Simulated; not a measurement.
# ZrAg2O3: what a guessed cell relaxes into, part 2 of 3

The task: take a trial cell of ZrAg2O3 to zero force and stress.

DFT PBE, scalar-relativistic, plane waves, PAW.

## Step 4: Final relaxation

input.yaml reads:

```yaml
crystal:
  lattice:
    - [5.56538974, 0.0, 0.0]
    - [-2.78269487, 4.81976889, 0.0]
    - [0.0, 0.0, 3.07615224]
  atoms:
    - { symbol: Zr, position: [0.0, 0.0, 0.0] }
    - { symbol: Ag, position: [0.33333333, 0.66666667, 0.0] }
    - { symbol: Ag, position: [0.66666667, 0.33333333, 0.0] }
    - { symbol: O, position: [0.5, 0.0, 0.5] }
    - { symbol: O, position: [0.5, 0.5, 0.5] }
    - { symbol: O, position: [0.0, 0.5, 0.5] }
basis:
  ecutwfc: 420
kpoints:
  mp_grid: { grid: [12, 12, 12] }
hamiltonian:
  xc: pbe
scf:
  occupations: { method: gaussian, width: 0.1 }
output:
  forces: true
  stress: true
  eigenvalues: true
relax:
  adjacent_minimum: "off"
  f_tol: 0.01
  max_steps: 80
  cell: { stress_tol: 0.05 }
```

Started as:

```bash
> dft run input.yaml --threads 1 --pin off --max-ram 2048MiB --backend cpu --events-out ev --progress --plain --runs-dir out
```

What it wrote:

```text
Warning: RAYON_NUM_THREADS=1 ignored (pool sized by the plan → 1); use --threads N
Engine: dft, aarch64-unknown-linux-gnu
Pseudopotentials: kind: paw
Pseudopotential: Zr, paw, valence charge 12, recommended cutoff 420 eV (normal), Zr.paw
Pseudopotential: Ag, paw, valence charge 19, recommended cutoff 420 eV (normal), Ag.paw
Pseudopotential: O, paw, valence charge 6, recommended cutoff 420 eV (normal), O.paw
Functional definition: PBE
  parameter kappa = 0.804
  parameter beta = 0.06672455060314922
  exchange = pbe_x(kappa = kappa, mu = beta*pi^2/3)
  correlation = pbe_c(beta = beta)
Crystal: 6 atoms, lattice volume = 82.514 Å³
Basis set: ecut = 420 eV, 1595 PW (Γ), exchange–correlation on 80×80×48 points (8 copies of the dense FFT grid, shifted against one another)
Bands: 41, of which v1, the nominal top of the filled ones, is band 34 counted from 1 (33 counted from 0)
Symmetry: 24 space group operations
Space group: P6/mmm (ITA 191), of the structure as read, at distance tolerance 4.4e-5 Å
k-points: 133 of 1728
Non-local potential: Zr, projectors of the file, l = 0: 3, l = 1: 2, l = 2: 2, l = 3: 2
Non-local potential: Ag, projectors of the file, l = 0: 3, l = 1: 2, l = 2: 2, l = 3: 1
Non-local potential: O, projectors of the file, l = 0: 2, l = 1: 2, l = 2: 1
PAW form: soft (Blöchl's): semilocal exchange-correlation on the pseudo side does not see the compensation charge
PAW one-centre angular grid: Zr, 590 points (default); XC on 64 Gauss nodes
PAW one-centre angular grid: Ag, 590 points (default); XC on 64 Gauss nodes
PAW one-centre angular grid: O, 110 points (default); XC on 64 Gauss nodes
Initial density: superposition of atomic densities (neutral atoms: chi_scale 0, normalization atom), corrected by the library's trained network
Initial wavefunctions: pseudopotential atomic-orbital guess
Functional: x = pbe(κ = 0.804, μ = 0.2195149727645171), c = pbe(β = 0.06672455060314922)
SCF iter   1: F=—  HF=-21059.121422 eV  |F-HF|=—  |Δ(HF+E_count)|=         —  Δρ=2.32e-2  dr2=1.24e0  ethr=1.77e-3  ⟨swp⟩=5.7  Hψ=17989  notcnv=0
preconditioner: auto → Kerker (q_TF=auto, 2.642 Å⁻¹)  [metal: Δε(μ)=0.017 eV  Ē_g=7.228 eV  σ=0.100 eV  W_gap=0.10  n_scr=32 (ndim 8)  ℏωp=27.1 eV  f_vac=0.000  D(μ)=3.77/eV (n_scr^D=32)]
SCF iter   2: F=—  HF=-21059.055274 eV  |F-HF|=—  |Δ(HF+E_count)|=   6.61e-2  Δρ=1.03e-2  dr2=3.03e-1  ethr=1.77e-3  ⟨swp⟩=1.0  Hψ=6517  notcnv=0  defer=1
SCF iter   3: F=—  HF=-21059.033501 eV  |F-HF|=—  |Δ(HF+E_count)|=   2.18e-2  Δρ=1.87e-3  dr2=5.14e-3  ethr=4.46e-4  ⟨swp⟩=1.0  Hψ=5313  notcnv=0  defer=1
SCF iter   4: F=—  HF=-21059.032994 eV  |F-HF|=—  |Δ(HF+E_count)|=   5.07e-4  Δρ=5.97e-4  dr2=4.24e-4  ethr=7.57e-6  ⟨swp⟩=2.0  Hψ=8291  notcnv=0  defer=12
SCF iter   5: F=—  HF=-21059.032979 eV  |F-HF|=—  |Δ(HF+E_count)|=   1.49e-5  Δρ=1.45e-4  dr2=2.27e-5  ethr=6.23e-7  ⟨swp⟩=1.1  Hψ=5341  notcnv=0  defer=12
SCF iter   6: F=—  HF=-21059.032987 eV  |F-HF|=—  |Δ(HF+E_count)|=   7.71e-6  Δρ=3.52e-5  dr2=1.09e-6  ethr=3.34e-8  ⟨swp⟩=1.5  Hψ=5459  notcnv=0  defer=12
SCF iter   7: F=-21059.032987 eV  HF=-21059.032987 eV  |F-HF|=1.86e-9  |Δ(HF+E_count)|=   3.68e-7  Δρ=7.93e-6  dr2=5.00e-8  ethr=1.47e-10  ⟨swp⟩=8.3  Hψ=22405  notcnv=0
SCF 1 converged in 7 iterations: F = -21059.032987 eV  dr2 = 5.00e-8
relax step   1: F+E_penalty+E_count = -21059.03298731 eV  Δ(F+E_penalty+E_count) = +0.000e0 eV  max|allowed force component| = 7.401e-17 eV/Å  Δτ_max = 0.0000 Å  P = +0.980 GPa  Ω = 82.514 Å³  (7 SCF iters, dr2 threshold 1.00e-7 eV, accepted)
Crystal: 6 atoms, lattice volume = 80.882 Å³
Basis set: ecut = 420 eV, 1589 PW (Γ), exchange–correlation on 80×80×48 points (8 copies of the dense FFT grid, shifted against one another)
Initial density: handed on by an earlier stage of this run
Initial wavefunctions: those handed on with the density
iter 1 solved again at ethr=2.15e-4 eV; its pass at ethr=3.10e-3 eV (dr2=1.46e-1 eV) is discarded
SCF iter   1: F=—  HF=-21059.180233 eV  |F-HF|=—  |Δ(HF+E_count)|=         —  Δρ=1.23e-2  dr2=1.47e-1  ethr=2.15e-4  ⟨swp⟩=1.0  Hψ=25094  notcnv=0
preconditioner: auto → Kerker (q_TF=auto, 2.651 Å⁻¹)  [metal: Δε(μ)=0.003 eV  Ē_g=10.240 eV  σ=0.100 eV  W_gap=0.02  n_scr=26 (ndim 8)  ℏωp=29.2 eV  f_vac=0.000  D(μ)=4.34/eV (n_scr^D=44)]
SCF iter   2: F=—  HF=-21059.160997 eV  |F-HF|=—  |Δ(HF+E_count)|=   1.92e-2  Δρ=6.58e-3  dr2=4.96e-2  ethr=2.15e-4  ⟨swp⟩=1.0  Hψ=5453  notcnv=0
SCF iter   3: F=—  HF=-21059.150534 eV  |F-HF|=—  |Δ(HF+E_count)|=   1.05e-2  Δρ=1.27e-3  dr2=1.64e-3  ethr=7.30e-5  ⟨swp⟩=2.0  Hψ=6360  notcnv=0
SCF iter   4: F=—  HF=-21059.150326 eV  |F-HF|=—  |Δ(HF+E_count)|=   2.08e-4  Δρ=3.16e-4  dr2=8.08e-5  ethr=2.41e-6  ⟨swp⟩=2.1  Hψ=8436  notcnv=0
SCF iter   5: F=—  HF=-21059.150337 eV  |F-HF|=—  |Δ(HF+E_count)|=   1.17e-5  Δρ=1.24e-4  dr2=1.35e-5  ethr=1.19e-7  ⟨swp⟩=2.6  Hψ=8902  notcnv=0
SCF iter   6: F=—  HF=-21059.150339 eV  |F-HF|=—  |Δ(HF+E_count)|=   1.20e-6  Δρ=3.79e-5  dr2=1.15e-6  ethr=1.98e-8  ⟨swp⟩=2.9  Hψ=10233  notcnv=0
SCF iter   7: F=-21059.150339 eV  HF=-21059.150339 eV  |F-HF|=2.65e-8  |Δ(HF+E_count)|=   7.06e-8  Δρ=1.09e-5  dr2=7.31e-8  ethr=8.82e-10  ⟨swp⟩=5.5  Hψ=19081  notcnv=0
SCF 2 converged in 7 iterations: F = -21059.150339 eV  dr2 = 7.31e-8
relax step   2: F+E_penalty+E_count = -21059.15033865 eV  Δ(F+E_penalty+E_count) = -1.174e-1 eV  max|allowed force component| = 9.252e-17 eV/Å  Δτ_max = 0.0000 Å  P = +0.855 GPa  Ω = 80.882 Å³  energy of the carried Pulay correction = +5.497e-3 eV  (7 SCF iters, dr2 threshold 6.00e-7 eV, accepted)
Crystal: 6 atoms, lattice volume = 81.667 Å³
Basis set: ecut = 420 eV, 1601 PW (Γ), exchange–correlation on 80×80×48 points (8 copies of the dense FFT grid, shifted against one another)
iter 1 solved again at ethr=1.49e-5 eV; its pass at ethr=3.10e-3 eV (dr2=1.01e-2 eV) is discarded
SCF iter   1: F=—  HF=-21059.150779 eV  |F-HF|=—  |Δ(HF+E_count)|=         —  Δρ=2.30e-3  dr2=1.04e-2  ethr=1.49e-5  ⟨swp⟩=1.0  Hψ=22584  notcnv=0
preconditioner: auto → Kerker (q_TF=auto, 2.646 Å⁻¹)  [metal: Δε(μ)=0.008 eV  Ē_g=10.177 eV  σ=0.100 eV  W_gap=0.05  n_scr=26 (ndim 8)  ℏωp=29.1 eV  f_vac=0.000  D(μ)=5.00/eV (n_scr^D=56)]
SCF iter   2: F=—  HF=-21059.150123 eV  |F-HF|=—  |Δ(HF+E_count)|=   6.56e-4  Δρ=1.09e-3  dr2=2.62e-3  ethr=1.49e-5  ⟨swp⟩=1.0  Hψ=5453  notcnv=0
SCF iter   3: F=—  HF=-21059.149883 eV  |F-HF|=—  |Δ(HF+E_count)|=   2.40e-4  Δρ=2.42e-4  dr2=1.05e-4  ethr=3.85e-6  ⟨swp⟩=1.0  Hψ=5453  notcnv=0
SCF iter   4: F=—  HF=-21059.149857 eV  |F-HF|=—  |Δ(HF+E_count)|=   2.61e-5  Δρ=6.84e-5  dr2=4.65e-6  ethr=1.54e-7  ⟨swp⟩=1.1  Hψ=5479  notcnv=0
iter 5 did not close the SCF: its close was put off for the readings that it lacked (scf_convergence_deferred on its scf_iter line)
SCF iter   5: F=-21059.149857 eV  HF=-21059.149857 eV  |F-HF|=3.22e-8  |Δ(HF+E_count)|=   2.31e-7  Δρ=1.93e-5  dr2=3.08e-7  ethr=6.83e-9  ⟨swp⟩=2.8  Hψ=8791  notcnv=0
SCF iter   6: F=-21059.149857 eV  HF=-21059.149857 eV  |F-HF|=1.30e-8  |Δ(HF+E_count)|=   2.38e-8  Δρ=4.39e-6  dr2=2.73e-8  ethr=4.53e-10  ⟨swp⟩=2.1  Hψ=19343  notcnv=0
SCF 3 converged in 6 iterations: F = -21059.149857 eV  dr2 = 2.73e-8
relax step   3: F+E_penalty+E_count = -21059.14985701 eV  Δ(F+E_penalty+E_count) = +4.816e-4 eV  max|allowed force component| = 1.203e-16 eV/Å  Δτ_max = 0.0000 Å  P = -0.255 GPa  Ω = 81.667 Å³  energy of the carried Pulay correction = +3.131e-3 eV  (6 SCF iters, dr2 threshold 6.00e-7 eV, accepted)
[... 12 lines left out ...]
relax step   4: F+E_penalty+E_count = -21059.15051718 eV  Δ(F+E_penalty+E_count) = -6.602e-4 eV  max|allowed force component| = 1.480e-16 eV/Å  Δτ_max = 0.0000 Å  P = -0.004 GPa  Ω = 81.495 Å³  energy of the carried Pulay correction = +3.643e-3 eV  (6 SCF iters, dr2 threshold 1.85e-7 eV, accepted)
[... 10 lines left out ...]
relax step   5: F+E_penalty+E_count = -21059.15209949 eV  Δ(F+E_penalty+E_count) = -1.582e-3 eV  max|allowed force component| = 1.295e-16 eV/Å  Δτ_max = 0.0000 Å  P = +0.021 GPa  Ω = 81.495 Å³  stress off target by 3.16e-1 GPa  SCF on the basis re-selected at this cell (its energy is not comparable with the rows above)  (6 SCF iters)
[... 13 lines left out ...]
relax step   6: F+E_penalty+E_count = -21059.15257446 eV  Δ(F+E_penalty+E_count) = -4.750e-4 eV  max|allowed force component| = 1.372e-16 eV/Å  Δτ_max = 0.0000 Å  P = +0.016 GPa  Ω = 81.438 Å³  energy of the carried Pulay correction = +2.307e-4 eV  (6 SCF iters, dr2 threshold 2.50e-7 eV, accepted)
iter 1 solved again at ethr=5.35e-8 eV; its pass at ethr=3.10e-3 eV (dr2=3.64e-5 eV) is discarded
SCF iter   1: F=—  HF=-21059.152362 eV  |F-HF|=—  |Δ(HF+E_count)|=         —  Δρ=1.54e-5  dr2=2.66e-8  ethr=5.35e-8  ⟨swp⟩=3.0  Hψ=32458  notcnv=0
preconditioner: auto → Kerker (q_TF=auto, 2.648 Å⁻¹)  [metal: Δε(μ)=0.001 eV  Ē_g=10.174 eV  σ=0.100 eV  W_gap=0.01  n_scr=26 (ndim 8)  ℏωp=29.1 eV  f_vac=0.000  D(μ)=4.99/eV (n_scr^D=56)]
SCF iter   2: F=—  HF=-21059.152351 eV  |F-HF|=—  |Δ(HF+E_count)|=   1.13e-5  Δρ=7.93e-6  dr2=6.19e-9  ethr=3.92e-11  ⟨swp⟩=2.9  Hψ=10873  notcnv=0
SCF iter   3: F=—  HF=-21059.152351 eV  |F-HF|=—  |Δ(HF+E_count)|=   2.94e-8  Δρ=1.02e-6  dr2=3.36e-10  ethr=9.11e-12  ⟨swp⟩=2.0  Hψ=8384  notcnv=0
iter 4 did not close the SCF: its close was put off for the readings that it lacked (scf_convergence_deferred on its scf_iter line)
SCF iter   4: F=-21059.152351 eV  HF=-21059.152351 eV  |F-HF|=7.28e-12  |Δ(HF+E_count)|=  4.51e-10  Δρ=2.02e-7  dr2=3.32e-11  ethr=1.00e-12  ⟨swp⟩=2.0  Hψ=8384  notcnv=0
iter 5 did not close the SCF: its close was put off for the readings that it lacked (scf_convergence_deferred on its scf_iter line)
SCF iter   5: F=-21059.152351 eV  HF=-21059.152351 eV  |F-HF|=3.64e-12  |Δ(HF+E_count)|=  3.64e-12  Δρ=7.68e-8  dr2=6.99e-12  ethr=1.00e-12  ⟨swp⟩=1.0  Hψ=5453  notcnv=0
iter 6 did not close the SCF: its close was put off for the readings that it lacked (scf_convergence_deferred on its scf_iter line)
SCF iter   6: F=-21059.152351 eV  HF=-21059.152351 eV  |F-HF|=3.64e-12  |Δ(HF+E_count)|=    0.00e0  Δρ=2.48e-8  dr2=4.32e-13  ethr=1.00e-12  ⟨swp⟩=1.0  Hψ=5453  notcnv=0
iter 7 did not close the SCF: its close was put off for the readings that it lacked (scf_convergence_deferred on its scf_iter line)
SCF iter   7: F=-21059.152351 eV  HF=-21059.152351 eV  |F-HF|=0.00e0  |Δ(HF+E_count)|=  3.64e-12  Δρ=5.93e-9  dr2=2.90e-14  ethr=1.00e-12  ⟨swp⟩=1.0  Hψ=5453  notcnv=0
SCF iter   8: F=-21059.152351 eV  HF=-21059.152351 eV  |F-HF|=0.00e0  |Δ(HF+E_count)|=  7.28e-12  Δρ=1.24e-9  dr2=1.60e-15  ethr=1.00e-12  ⟨swp⟩=1.0  Hψ=11444  notcnv=0
SCF 7 converged in 8 iterations: F = -21059.152351 eV  dr2 = 1.60e-15
relax step   7: F+E_penalty+E_count = -21059.15235075 eV  Δ(F+E_penalty+E_count) = +2.237e-4 eV  max|allowed force component| = 1.480e-16 eV/Å  Δτ_max = 0.0000 Å  P = +0.013 GPa  Ω = 81.438 Å³  stress off target by 3.73e-2 GPa  SCF on the basis re-selected at this cell (its energy is not comparable with the rows above)  (8 SCF iters)
basis re-selected at this cell: Δ(F+E_penalty+E_count) = +2.237e-4 eV, ΔP = -0.004 GPa vs the last step (what re-selecting the basis moved, of the pressure what is left beyond the Pulay correction that the steps carried, after the strain that the cell walked since its last selection, with what the two solves' SCF thresholds leave and, on support functions, any second-order correction that the steps lacked; it is no measure of the basis error at this ecutwfc). This SCF's stress stands 3.73e-2 GPa from its target on what of the cell is left free (relax.cell.stress_tol is 5.00e-2 GPa) and its largest allowed force component is 1.48e-16 eV/Å (relax.f_tol is 1.00e-2 eV/Å): within both
SCF converged after 8 iterations
Free energy (F): -21059.152351 eV
Harris-Foulkes:  -21059.152351 eV  (|F-HF|=0.00e0)
Internal energy: -21059.127398 eV  (E = F + TS)
E sigma→0 (E₀):  -21059.139874 eV
Entropy (-TS):   -0.024953 eV (-4.159 meV/atom)
Fermi energy:    13.361027 eV
--- Per-component energies (eV) ---
  E_band       = -646.915674
  E_kinetic    = 1895.823422
  E_local      = -7045.387082  (includes V_loc(G=0)·N_el)
  E_nonlocal   = 386.989047
  E_hartree    = 3027.767970
  E_xc         = -747.643576
  E_vxc        = -936.543630  (∫ρ·V_xc dr)
  E_paw        = -11227.594964  (= ΣΔE_a)
  E_vpaw       = -1003.340989  (= ΣTr[D̂ρ^β])
  E_aug_tail   = 0.007617  (compensation charges beyond the density's cutoff)
  E_ewald      = -7349.089832
  E_smearing   = -0.024953  (= −TS)
  E_closure    = 0.000000  (closes the sum)
  Σ components = -21059.152351   (vs F -21059.152351, Δ=0.00e0)
--- Forces (eV/Å), atoms counted from 1 ---
  atom   1  Zr     0.00000000     0.00000000     0.00000000
  atom   2  Ag     0.00000000    -0.00000000    -0.00000000
  atom   3  Ag     0.00000000     0.00000000     0.00000000
  atom   4  O     -0.00000000     0.00000000     0.00000000
  atom   5  O     -0.00000000    -0.00000000     0.00000000
  atom   6  O      0.00000000     0.00000000     0.00000000
  max |Σ_I F_I| component: 2.10e-29 eV/Å
--- Stress (GPa, compression-positive) ---
        0.000291       0.000000       0.000000
        0.000000       0.000291       0.000000
        0.000000       0.000000       0.037280
  P = ⅓ Tr σ = 0.0126 GPa (0.126 kbar)
--- Band table (eV; the first three rows and the last of 133) ---
  k-point 0: bands = ["-78.4505", "-78.4478", "-41.9783", "-41.9783", "-41.9533", "-41.9533", "-41.8633", "-41.8580", "-37.5339", "-15.5529", "-15.5529", "-15.0126", "-5.3635", "-4.1692", "-4.1692", "5.9127", "7.4636", "7.4636", "7.7639", "7.7639", "8.1177", "9.2078", "9.2078", "9.5705", "9.5705", "9.8815", "9.9979", "9.9979", "11.0275", "11.2833", "11.6859", "12.5361", "12.5361", "12.8816", "13.0774", "13.0774", "13.5501", "13.5501", "15.1162", "15.1162", "20.0222"]
  k-point 1: bands = ["-78.4505", "-78.4477", "-41.9781", "-41.9781", "-41.9532", "-41.9532", "-41.8650", "-41.8596", "-37.5314", "-15.5499", "-15.5499", "-15.0422", "-5.3298", "-4.1689", "-4.1689", "6.0132", "7.4453", "7.4453", "7.7603", "7.7603", "8.0315", "9.1560", "9.1560", "9.2561", "9.2561", "9.7149", "10.4523", "10.4523", "11.0035", "11.4984", "11.6995", "12.5026", "12.5026", "12.7921", "12.7921", "13.1658", "13.7541", "13.7541", "15.0521", "15.0521", "20.1526"]
  k-point 2: bands = ["-78.4503", "-78.4475", "-41.9776", "-41.9776", "-41.9528", "-41.9528", "-41.8695", "-41.8639", "-37.5243", "-15.5418", "-15.5418", "-15.1223", "-5.2362", "-4.1681", "-4.1681", "6.3049", "7.4027", "7.4027", "7.7006", "7.7006", "7.7097", "8.7629", "8.7629", "9.3863", "9.3863", "9.5065", "10.9072", "10.9072", "10.9243", "11.7373", "12.1258", "12.3022", "12.3022", "12.5205", "12.5205", "13.7885", "14.0259", "14.0259", "14.8932", "14.8932", "20.5075"]
  k-point 132: bands = ["-78.4481", "-78.4481", "-41.9780", "-41.9634", "-41.9634", "-41.9489", "-41.8850", "-41.8850", "-37.4950", "-15.5096", "-15.5096", "-15.4390", "-4.5214", "-4.5214", "-4.1778", "6.8744", "6.8744", "7.2329", "7.6306", "7.6306", "7.7882", "8.7504", "9.7230", "9.7230", "9.7233", "9.8435", "10.0503", "10.0503", "10.5877", "10.5877", "11.2051", "12.0501", "12.0501", "13.5476", "13.5476", "13.8922", "13.8922", "13.9067", "15.2145", "18.4875", "19.2063"]
--- Relaxed structure (5 steps of the walk, 5 accepted, 2 SCFs on fresh bases) ---
  F+E_penalty+E_count = -21059.15235075 eV   max|allowed force component| = 1.480e-16 eV/Å   (the final SCF, on the basis selected at the relaxed cell)
  cell:  # Å, volume = 81.4381 Å³
    - [5.40168221448134, 1.9696218250190495e-33, 0.0]
    - [-2.70084110724067, 4.677994020911425, 0.0]
    - [0.0, 0.0, 3.2228410391223448]
  atoms:
    - { symbol: Zr, position: [-1.119532812134768e-34, -2.429796665526284e-35, 0.0] }
    - { symbol: Ag, position: [0.33333333333333326, 0.6666666666666665, 0.0] }
    - { symbol: Ag, position: [0.6666666666666666, 0.33333333333333326, 0.0] }
    - { symbol: O, position: [0.5, 1.0874250601605846e-35, 0.5] }
    - { symbol: O, position: [0.5, 0.49999999999999994, 0.5] }
    - { symbol: O, position: [-2.7755575615628914e-17, 0.49999999999999994, 0.5] }
```

Wall time 3.3 min (1 thread of Arm Neoverse V1, shared host); peak memory 0.6 GiB.

Relaxation path:

| step | E - E(step 1) (eV/cell) | largest force component (eV/Å) | pressure (GPa) | volume (Å³) |
| --- | --- | --- | --- | --- |
| 1 | 0.0000 | 0.0000 | 0.98 | 82.51 |
| 2 | -0.1174 | 0.0000 | 0.86 | 80.88 |
| 3 | -0.1169 | 0.0000 | -0.25 | 81.67 |
| 4 | -0.1175 | 0.0000 | 0.00 | 81.50 |
| 5 | -0.1191 | 0.0000 | 0.02 | 81.50 |
| 6 | -0.1196 | 0.0000 | 0.02 | 81.44 |
| 7 | -0.1194 | 0.0000 | 0.01 | 81.44 |

Step 1 is the start. Steps 5, 7 each repeat the geometry before them on a plane-wave basis chosen anew, so the energy can jump there without any move.

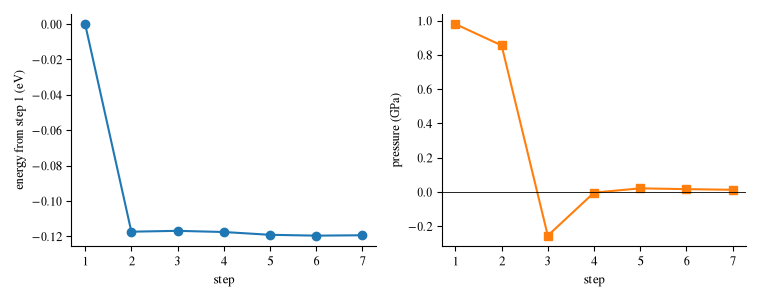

Energy and pressure along the relaxation.

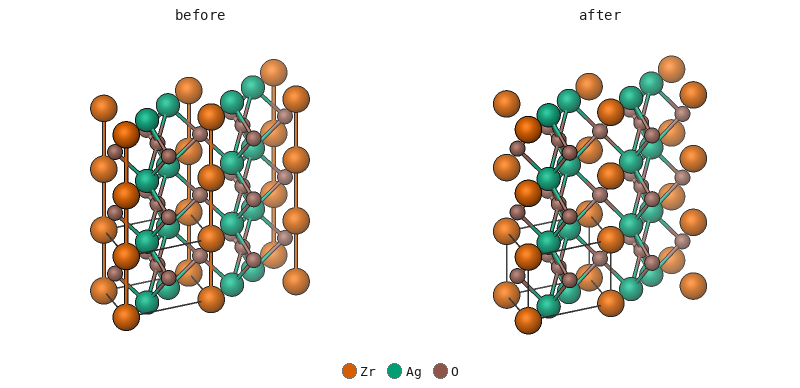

The structure before (left) and after (right) the relaxation, drawn at the same scale.

|  | before | after | change |
| --- | --- | --- | --- |
| a (Å) | 5.565 | 5.402 | -2.9 % |
| b (Å) | 5.565 | 5.402 | -2.9 % |
| c (Å) | 3.076 | 3.223 | +4.8 % |
| volume (Å³/atom) | 13.75 | 13.57 | -1.3 % |
| shortest distance (Å) | 2.224 | 2.242 | +0.8 % |
| space group (0.01 Å) | P6/mmm | P6/mmm | same |

The run keeps the 24 symmetry operations of the start, so it could not have lowered the symmetry.

(Continued in part 3 of 3.)
